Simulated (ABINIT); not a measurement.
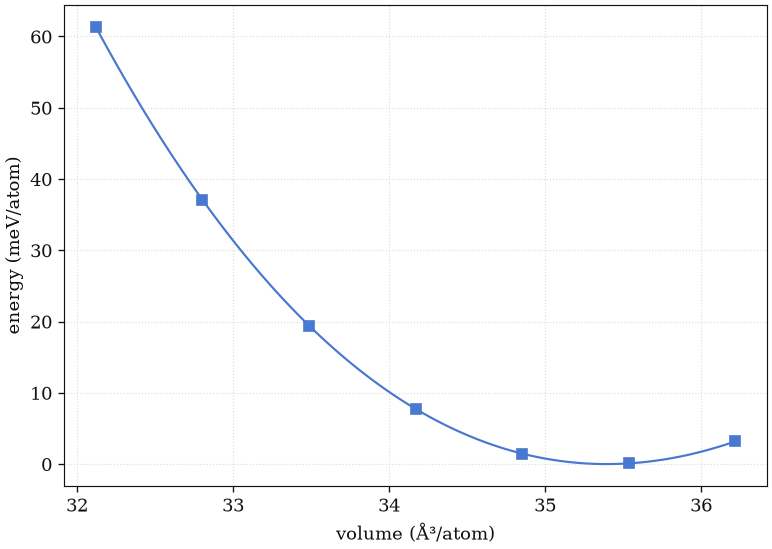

The figure shows the energy against volume for LaSb, space group Fm-3m (No. 225).

Cell as given: a = 4.589 Å, b = 4.589 Å, c = 4.589 Å, α = 60.00°, β = 60.00°, γ = 60.00°; 2 atoms.

Method: plane-wave DFT, no spin polarisation; energies at scaled volumes of the given cell, shape and fractions fixed, counted from the fit's minimum, third-order Birch-Murnaghan fit (ABINIT 10.8.3). Level: r2SCAN.

k mesh 7×7×7; occupations Fermi–Dirac; smearing width 0.05 eV; potentials JTH PAW PBE v2.0; wave cutoff 653.1 eV; program settings ecut fine grid 1251.72 eV.

This calculation gives: equilibrium volume 35.40 Å³/atom and bulk modulus 55.2 GPa.

Now Sb is replaced by P on all its sites, which gives LaP in the same structure. The second calculation uses k mesh 8×8×8. What happens?

The equilibrium volume falls from 35.40 to 28.04 Å³/atom (−21 %) and the bulk modulus rises from 55.2 to 76.0 GPa (+38 %).

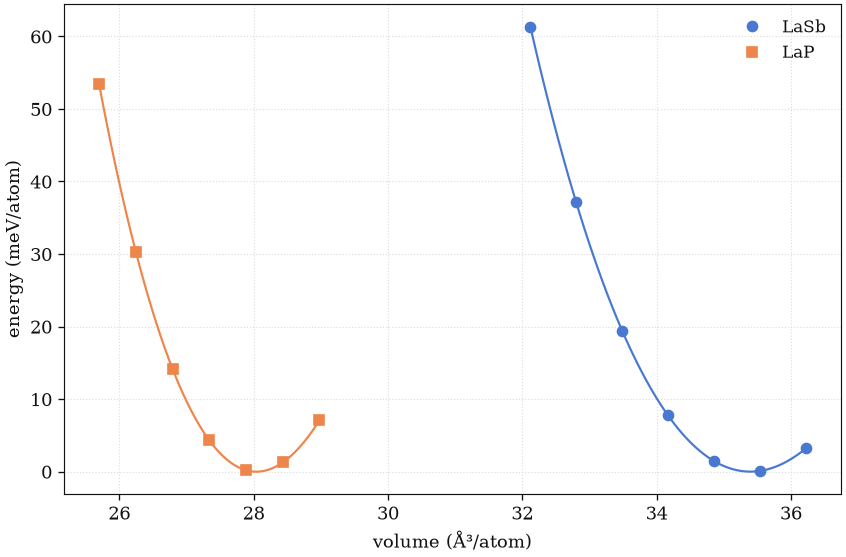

The two results together.

For both, limits of the calculation: pressures at fixed basis lie under the slope of the energies.

V0 and the bulk modulus come from third-order Birch–Murnaghan fits.

Time and hardware: of two timed runs behind this (r2SCAN equation of state; inputs of 2 atoms), the shorter took 3.9 min of wall time and the longer 5.3 min, on 4 MPI ranks of Arm Neoverse V1. Launch command: `mpirun --bind-to none -np 4 abinit run.abi > log 2>&1`. The hosts were shared, so the times are rough.
